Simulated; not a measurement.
Geometry relaxation, with input and output: C$_{2}$H$_{9}$AlSi (part 1 of 2)

C$_{2}$H$_{9}$AlSi, computed with RKS PBE0-D4/def2-TZVP.

Figures and captions count atoms from 1; the log counts them from 0 in places.

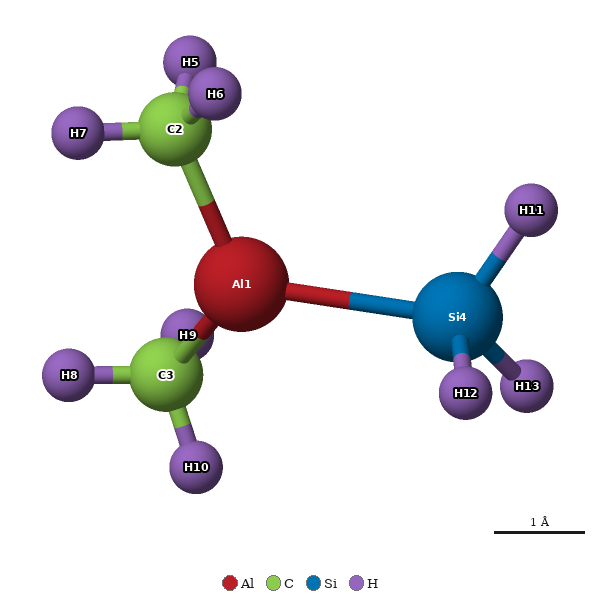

*The starting structure (ball-and-stick view, seen at a tilt; atoms are numbered from 1 in the order of the input). Sticks mark near contacts.*

Bond lengths as drawn: Al–C 1.96 to 1.97 Å, Al–Si 2.49 Å, C–H 1.09 to 1.10 Å and H–Si 1.49 to 1.52 Å.

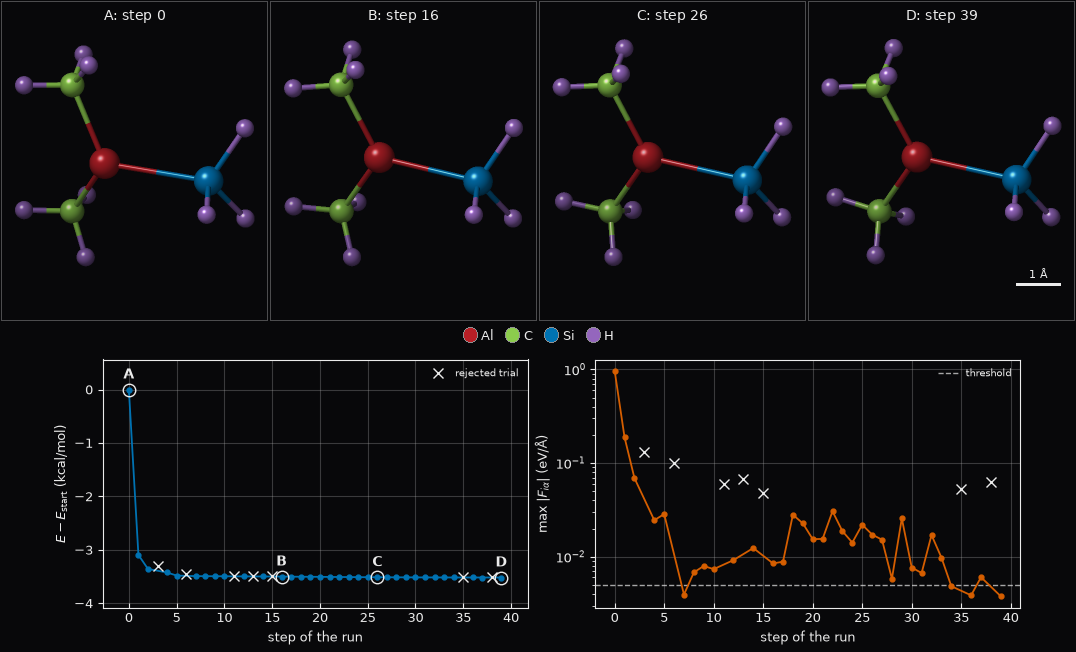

*Frames of the relaxation (ball-and-stick view, seen at a tilt) above the curves, on which the letters mark them (the first geometry is step 0 here and step 1 in the log).*

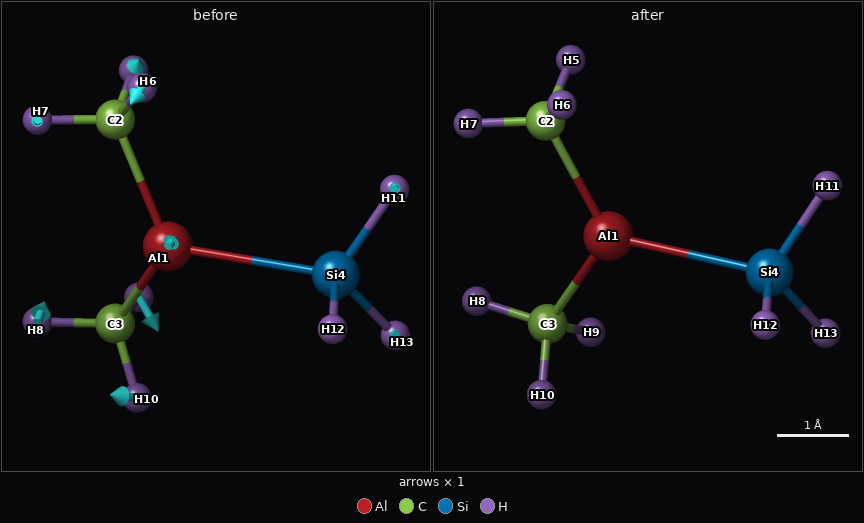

*Before (left) and after (right) the relaxation, at one scale (ball-and-stick view, seen at a tilt). The teal arrows give the displacements, at true length.*

The energy falls by 3.52 kcal/mol in 39 geometry steps. Largest force component: 0.97 eV/Å at the start, 0.0038 eV/Å at the end. The line search rejected the trial steps at points 3, 6, 11, 13, 15, 35, 38 (counted from 0) and went back. H9 moves most after the best rigid fit: 0.57 Å. Largest moves by element: H 0.57 Å, Al 0.28 Å, Si 0.06 Å, C 0.06 Å. Among the contacts that change: Si4–H12 1.517 → 1.495 Å, Al1–Si4 2.486 → 2.466 Å, Al1–C2 1.972 → 1.956 Å, Al1–C3 1.961 → 1.956 Å. Among the angles that change: Al1–Si4–H13 118.2° → 113.5°, Al1–Si4–H12 106.0° → 110.5°, Al1–Si4–H11 117.2° → 112.9°. (Atoms are counted from 1 in the order of the input.)

The input and output of the run follow.

**The input**
```yaml
crystal:
  periodic: [false, false, false]
  atoms:
    - {symbol: Al, position_ang: [-0.258650, -0.150300, 0.131983]}
    - {symbol: C, position_ang: [-1.566854, 1.295301, 0.425734]}
    - {symbol: C, position_ang: [-0.433755, -1.840865, 1.110720]}
    - {symbol: Si, position_ang: [0.896837, -0.200282, -2.068777]}
    - {symbol: H, position_ang: [-2.539881, 1.021218, 0.003643]}
    - {symbol: H, position_ang: [-1.284212, 2.242104, -0.046875]}
    - {symbol: H, position_ang: [-1.740952, 1.490620, 1.490661]}
    - {symbol: H, position_ang: [-0.670524, -1.680462, 2.167807]}
    - {symbol: H, position_ang: [-1.241848, -2.450895, 0.692242]}
    - {symbol: H, position_ang: [0.475944, -2.447072, 1.063204]}
    - {symbol: H, position_ang: [0.328571, 0.649656, -3.158880]}
    - {symbol: H, position_ang: [2.270302, 0.399380, -1.834535]}
    - {symbol: H, position_ang: [1.190281, -1.530435, -2.681362]}
basis:
  gaussian: {orbitals: def2-TZVP}
hamiltonian: {xc: pbe0, dispersion: d4}
relax: {f_tol: 0.005, max_steps: 200}
```

Launched with:
```bash
dft run in.yaml --threads 8 --pin off --events-out ev --progress --plain --max-ram 19148MiB
```

**What the program printed**
```
Functional definition: PBE0
  name "PBE0"
  cite "Adamo & Barone, J. Chem. Phys. 110, 6158 (1999) doi:10.1063/1.478522"
  cite "Perdew, Burke & Ernzerhof, Phys. Rev. Lett. 77, 3865 (1996) doi:10.1103/PhysRevLett.77.3865"
  parent pbe
  parameter a = 0.25
  parameter kappa = 0.804
  parameter beta = 0.06672455060314922
  exchange = (1 - a)*pbe_x(kappa = kappa, mu = beta*pi^2/3) + a*exact_x
  correlation = pbe_c(beta = beta)
1303 factors; their error is unknown
mean field evaluation 1: about -16675.8273 eV, gradient 7.1e1 eV
mean field evaluation 2: about -16670.5057 eV, gradient 7.8e1 eV
mean field evaluation 4: about -16687.2918 eV, gradient 2.3e0 eV
mean field evaluation 8: about -16687.3074 eV, gradient 6.6e-2 eV
mean field evaluation 16: about -16687.3448 eV, gradient 7.8e-5 eV
mean field -16687.34480440 eV, -613.2486104733 hartree, gradient 6.6e-6 eV, S^2 0.000000; 0 other end points of the search recorded, 0 dependent functions left out
the calculation of the forces begins
reference -16687.34484345 eV, -613.2486119081 hartree; 24, 24 occupied and 166, 166 virtual orbitals, 1303 factors
relax step   1: F+E_penalty+E_count = -16687.54067361 eV  Δ(F+E_penalty+E_count) = +0.000e0 eV  max|allowed force component| = 9.687e-1 eV/Å  Δτ_max = 0.0000 Å  (28 SCF iters, accepted)
these checks for a lower state are left out or cut short: starts, cluster_reference, orbital_swaps, neighbouring_geometries, increment
1303 factors; their error is unknown
mean field -16687.47982959 eV, -613.2535725573 hartree, gradient 1.2e-5 eV, S^2 0.000000; 0 other end points of the search recorded, 0 dependent functions left out
[... from here on the field's lines of each further geometry are left out, up to the last ...]
relax step   2: F+E_penalty+E_count = -16687.67485146 eV  Δ(F+E_penalty+E_count) = -1.342e-1 eV  max|allowed force component| = 1.880e-1 eV/Å  Δτ_max = 0.1947 Å  (29 SCF iters, accepted)
relax step   3: F+E_penalty+E_count = -16687.68623120 eV  Δ(F+E_penalty+E_count) = -1.138e-2 eV  max|allowed force component| = 6.903e-2 eV/Å  Δτ_max = 0.0296 Å  (30 SCF iters, accepted)
relax step   4: F+E_penalty+E_count = -16687.68353161 eV  Δ(F+E_penalty+E_count) = +2.700e-3 eV  max|allowed force component| = 1.309e-1 eV/Å  Δτ_max = 0.0390 Å  (29 SCF iters, rejected (line search))
relax step   5: F+E_penalty+E_count = -16687.68910898 eV  Δ(F+E_penalty+E_count) = -2.878e-3 eV  max|allowed force component| = 2.453e-2 eV/Å  Δτ_max = 0.0192 Å  (30 SCF iters, accepted)
relax step   6: F+E_penalty+E_count = -16687.69161032 eV  Δ(F+E_penalty+E_count) = -2.501e-3 eV  max|allowed force component| = 2.852e-2 eV/Å  Δτ_max = 0.0535 Å  (28 SCF iters, accepted)
relax step   7: F+E_penalty+E_count = -16687.69037650 eV  Δ(F+E_penalty+E_count) = +1.234e-3 eV  max|allowed force component| = 9.939e-2 eV/Å  Δτ_max = 0.0458 Å  (30 SCF iters, rejected (line search))
relax step   8: F+E_penalty+E_count = -16687.69205380 eV  Δ(F+E_penalty+E_count) = -4.435e-4 eV  max|allowed force component| = 3.945e-3 eV/Å  Δτ_max = 0.0184 Å  (30 SCF iters, accepted)
relax step   9: F+E_penalty+E_count = -16687.69209915 eV  Δ(F+E_penalty+E_count) = -4.535e-5 eV  max|allowed force component| = 6.803e-3 eV/Å  Δτ_max = 0.0093 Å  (30 SCF iters, accepted)
relax step  10: F+E_penalty+E_count = -16687.69213197 eV  Δ(F+E_penalty+E_count) = -3.282e-5 eV  max|allowed force component| = 7.959e-3 eV/Å  Δτ_max = 0.0125 Å  (30 SCF iters, accepted)
relax step  11: F+E_penalty+E_count = -16687.69217763 eV  Δ(F+E_penalty+E_count) = -4.566e-5 eV  max|allowed force component| = 7.363e-3 eV/Å  Δτ_max = 0.0158 Å  (28 SCF iters, accepted)
relax step  12: F+E_penalty+E_count = -16687.69208216 eV  Δ(F+E_penalty+E_count) = +9.547e-5 eV  max|allowed force component| = 6.025e-2 eV/Å  Δτ_max = 0.0634 Å  (28 SCF iters, rejected (line search))
relax step  13: F+E_penalty+E_count = -16687.69227839 eV  Δ(F+E_penalty+E_count) = -1.008e-4 eV  max|allowed force component| = 9.192e-3 eV/Å  Δτ_max = 0.0262 Å  (29 SCF iters, accepted)
relax step  14: F+E_penalty+E_count = -16687.69207857 eV  Δ(F+E_penalty+E_count) = +1.998e-4 eV  max|allowed force component| = 6.802e-2 eV/Å  Δτ_max = 0.0665 Å  (27 SCF iters, rejected (line search))
relax step  15: F+E_penalty+E_count = -16687.69234916 eV  Δ(F+E_penalty+E_count) = -7.076e-5 eV  max|allowed force component| = 1.237e-2 eV/Å  Δτ_max = 0.0212 Å  (29 SCF iters, accepted)
relax step  16: F+E_penalty+E_count = -16687.69222414 eV  Δ(F+E_penalty+E_count) = +1.250e-4 eV  max|allowed force component| = 4.774e-2 eV/Å  Δτ_max = 0.0496 Å  (28 SCF iters, rejected (line search))
relax step  17: F+E_penalty+E_count = -16687.69242950 eV  Δ(F+E_penalty+E_count) = -8.034e-5 eV  max|allowed force component| = 8.470e-3 eV/Å  Δτ_max = 0.0243 Å  (28 SCF iters, accepted)
relax step  18: F+E_penalty+E_count = -16687.69249451 eV  Δ(F+E_penalty+E_count) = -6.502e-5 eV  max|allowed force component| = 8.848e-3 eV/Å  Δτ_max = 0.0240 Å  (28 SCF iters, accepted)
relax step  19: F+E_penalty+E_count = -16687.69256248 eV  Δ(F+E_penalty+E_count) = -6.796e-5 eV  max|allowed force component| = 2.806e-2 eV/Å  Δτ_max = 0.0360 Å  (28 SCF iters, accepted)
relax step  20: F+E_penalty+E_count = -16687.69258396 eV  Δ(F+E_penalty+E_count) = -2.148e-5 eV  max|allowed force component| = 2.275e-2 eV/Å  Δτ_max = 0.0071 Å  (30 SCF iters, accepted)
relax step  21: F+E_penalty+E_count = -16687.69263774 eV  Δ(F+E_penalty+E_count) = -5.379e-5 eV  max|allowed force component| = 1.541e-2 eV/Å  Δτ_max = 0.0050 Å  (22 SCF iters, accepted)
relax step  22: F+E_penalty+E_count = -16687.69271174 eV  Δ(F+E_penalty+E_count) = -7.400e-5 eV  max|allowed force component| = 1.548e-2 eV/Å  Δτ_max = 0.0278 Å  (28 SCF iters, accepted)
relax step  23: F+E_penalty+E_count = -16687.69276614 eV  Δ(F+E_penalty+E_count) = -5.440e-5 eV  max|allowed force component| = 3.059e-2 eV/Å  Δτ_max = 0.0430 Å  (28 SCF iters, accepted)
relax step  24: F+E_penalty+E_count = -16687.69281443 eV  Δ(F+E_penalty+E_count) = -4.829e-5 eV  max|allowed force component| = 1.876e-2 eV/Å  Δτ_max = 0.0056 Å  (22 SCF iters, accepted)
relax step  25: F+E_penalty+E_count = -16687.69288461 eV  Δ(F+E_penalty+E_count) = -7.019e-5 eV  max|allowed force component| = 1.415e-2 eV/Å  Δτ_max = 0.0313 Å  (28 SCF iters, accepted)
relax step  26: F+E_penalty+E_count = -16687.69293184 eV  Δ(F+E_penalty+E_count) = -4.722e-5 eV  max|allowed force component| = 2.196e-2 eV/Å  Δτ_max = 0.0360 Å  (29 SCF iters, accepted)
relax step  27: F+E_penalty+E_count = -16687.69294559 eV  Δ(F+E_penalty+E_count) = -1.375e-5 eV  max|allowed force component| = 1.724e-2 eV/Å  Δτ_max = 0.0203 Å  (29 SCF iters, accepted)
relax step  28: F+E_penalty+E_count = -16687.69299726 eV  Δ(F+E_penalty+E_count) = -5.167e-5 eV  max|allowed force component| = 1.519e-2 eV/Å  Δτ_max = 0.0147 Å  (30 SCF iters, accepted)
relax step  29: F+E_penalty+E_count = -16687.69302602 eV  Δ(F+E_penalty+E_count) = -2.876e-5 eV  max|allowed force component| = 5.810e-3 eV/Å  Δτ_max = 0.0170 Å  (29 SCF iters, accepted)
relax step  30: F+E_penalty+E_count = -16687.69304439 eV  Δ(F+E_penalty+E_count) = -1.837e-5 eV  max|allowed force component| = 2.567e-2 eV/Å  Δτ_max = 0.0291 Å  (29 SCF iters, accepted)
relax step  31: F+E_penalty+E_count = -16687.69307191 eV  Δ(F+E_penalty+E_count) = -2.752e-5 eV  max|allowed force component| = 7.659e-3 eV/Å  Δτ_max = 0.0130 Å  (30 SCF iters, accepted)
relax step  32: F+E_penalty+E_count = -16687.69309607 eV  Δ(F+E_penalty+E_count) = -2.417e-5 eV  max|allowed force component| = 6.695e-3 eV/Å  Δτ_max = 0.0188 Å  (29 SCF iters, accepted)
relax step  33: F+E_penalty+E_count = -16687.69311109 eV  Δ(F+E_penalty+E_count) = -1.501e-5 eV  max|allowed force component| = 1.705e-2 eV/Å  Δτ_max = 0.0266 Å  (29 SCF iters, accepted)
relax step  34: F+E_penalty+E_count = -16687.69312375 eV  Δ(F+E_penalty+E_count) = -1.266e-5 eV  max|allowed force component| = 9.794e-3 eV/Å  Δτ_max = 0.0049 Å  (23 SCF iters, accepted)
relax step  35: F+E_penalty+E_count = -16687.69314141 eV  Δ(F+E_penalty+E_count) = -1.766e-5 eV  max|allowed force component| = 4.838e-3 eV/Å  Δτ_max = 0.0217 Å  (29 SCF iters, accepted)
relax step  36: F+E_penalty+E_count = -16687.69302608 eV  Δ(F+E_penalty+E_count) = +1.153e-4 eV  max|allowed force component| = 5.282e-2 eV/Å  Δτ_max = 0.0520 Å  (28 SCF iters, rejected (line search))
relax step  37: F+E_penalty+E_count = -16687.69315325 eV  Δ(F+E_penalty+E_count) = -1.184e-5 eV  max|allowed force component| = 3.867e-3 eV/Å  Δτ_max = 0.0119 Å  (30 SCF iters, accepted)
relax step  38: F+E_penalty+E_count = -16687.69316789 eV  Δ(F+E_penalty+E_count) = -1.464e-5 eV  max|allowed force component| = 6.038e-3 eV/Å  Δτ_max = 0.0249 Å  (29 SCF iters, accepted)
relax step  39: F+E_penalty+E_count = -16687.69301054 eV  Δ(F+E_penalty+E_count) = +1.573e-4 eV  max|allowed force component| = 6.330e-2 eV/Å  Δτ_max = 0.0513 Å  (29 SCF iters, rejected (line search))
the calculation of the forces begins
reference -16687.49724103 eV, -613.2542124159 hartree; 24, 24 occupied and 166, 166 virtual orbitals, 1303 factors
relax step  40: F+E_penalty+E_count = -16687.69317646 eV  Δ(F+E_penalty+E_count) = -8.574e-6 eV  max|allowed force component| = 3.775e-3 eV/Å  Δτ_max = 0.0055 Å  (22 SCF iters, accepted)
1303 factors; their error is unknown
mean field evaluation 288: about -16687.4568 eV, gradient 2.8e-1 eV
mean field -16687.49720237 eV, -613.2542109952 hartree, gradient 3.0e-5 eV, S^2 0.000000; 1 other end points of the search recorded, 0 dependent functions left out
the calculation of the forces begins
reference -16687.49724103 eV, -613.2542124159 hartree; 24, 24 occupied and 166, 166 virtual orbitals, 1303 factors
Total energy: -16687.69321512 eV, -613.2614143310 hartree
Atom 0 at    -0.471491    -0.248135    -0.019669 Å, force    -0.000972    -0.001317    -0.002062 eV/Å
Atom 1 at    -1.526832     1.329293     0.452553 Å, force    -0.002289     0.000642    -0.001810 eV/Å
Atom 2 at    -0.433797    -1.847980     1.104615 Å, force    -0.002069    -0.001848    -0.003306 eV/Å
Atom 3 at     0.851801    -0.221342    -2.100961 Å, force     0.001251     0.001267     0.000581 eV/Å
Atom 4 at    -2.475067     1.315234    -0.099364 Å, force     0.003616    -0.000372     0.002147 eV/Å
Atom 5 at    -1.026054     2.262143     0.178204 Å, force    -0.000345    -0.000141     0.000000 eV/Å
Atom 6 at    -1.774393     1.370042     1.516677 Å, force    -0.000144     0.000142     0.000187 eV/Å
Atom 7 at    -1.055747    -1.760492     1.998961 Å, force    -0.000249    -0.000971     0.000783 eV/Å
Atom 8 at    -0.769481    -2.726774     0.543061 Å, force     0.001366     0.003775     0.002341 eV/Å
Atom 9 at     0.589648    -2.069348     1.427539 Å, force     0.000970    -0.000842     0.001284 eV/Å
Atom 10 at     0.216164     0.586387    -3.183955 Å, force    -0.000107    -0.001006    -0.000225 eV/Å
Atom 11 at     2.195169     0.390063    -1.860019 Å, force     0.000121     0.000503     0.000041 eV/Å
Atom 12 at     1.105341    -1.581125    -2.662077 Å, force    -0.001150     0.000168     0.000041 eV/Å
Dipole moment:    -0.160893    -0.008762     0.237152 e Å
```

**Trajectory as extended XYZ (Å, eV, eV/Å), 17 of the 40 frames kept, from step=1 to step=40**
```
13
Properties=species:S:1:pos:R:3:forces:R:3 step=1 energy=-16687.54067
Al   -0.2586   -0.1503    0.1320   -0.9687  -0.3713  -0.7583
C    -1.5669    1.2953    0.4257    0.3610   0.2349   0.3008
C    -0.4338   -1.8409    1.1107    0.3909   0.1584   0.3555
Si    0.8968   -0.2003   -2.0688    0.7156   0.3409   0.1675
H    -2.5399    1.0212    0.0036    0.0503  -0.1957  -0.0746
H    -1.2842    2.2421   -0.0469    0.0125  -0.0556   0.0483
H    -1.7410    1.4906    1.4907    0.0026   0.0250  -0.0573
H    -0.6705   -1.6805    2.1678   -0.0153  -0.0533  -0.0078
H    -1.2418   -2.4509    0.6922   -0.0319   0.1252  -0.1235
H     0.4759   -2.4471    1.0632   -0.0329  -0.0239   0.0074
H     0.3286    0.6497   -3.1589   -0.1497  -0.0234   0.1109
H     2.2703    0.3994   -1.8345   -0.2015  -0.1074  -0.0848
H     1.1903   -1.5304   -2.6814   -0.1330  -0.0536   0.1157
13
Properties=species:S:1:pos:R:3:forces:R:3 step=3 energy=-16687.68623
Al   -0.3924   -0.2204    0.0090   -0.0671   0.0186   0.0646
C    -1.5682    1.2954    0.4216    0.0570  -0.0549  -0.0093
C    -0.4312   -1.8413    1.1110    0.0277   0.0690  -0.0263
Si    0.9515   -0.1724   -2.0580    0.0206   0.0074  -0.0198
H    -2.5584    1.0573    0.0100   -0.0109   0.0384   0.0145
H    -1.2519    2.2349   -0.0392   -0.0009  -0.0288  -0.0003
H    -1.7049    1.4644    1.4940    0.0117  -0.0306  -0.0259
H    -0.6611   -1.6475    2.1627   -0.0104   0.0130  -0.0268
H    -1.2322   -2.4829    0.7209    0.0047  -0.0334   0.0261
H     0.4918   -2.4249    1.0610   -0.0148   0.0096  -0.0159
H     0.3035    0.6540   -3.1210    0.0171  -0.0103   0.0036
H     2.3113    0.4146   -1.8416   -0.0392  -0.0136   0.0134
H     1.1674   -1.5333   -2.6349    0.0046   0.0157   0.0021
```

Timing: the PBE0-D4/def2-TZVP relaxation behind this (13 atoms in its input) took 54 s of wall time on 8 threads of Arm Neoverse V2. The host was shared with other jobs. The program was a development build.
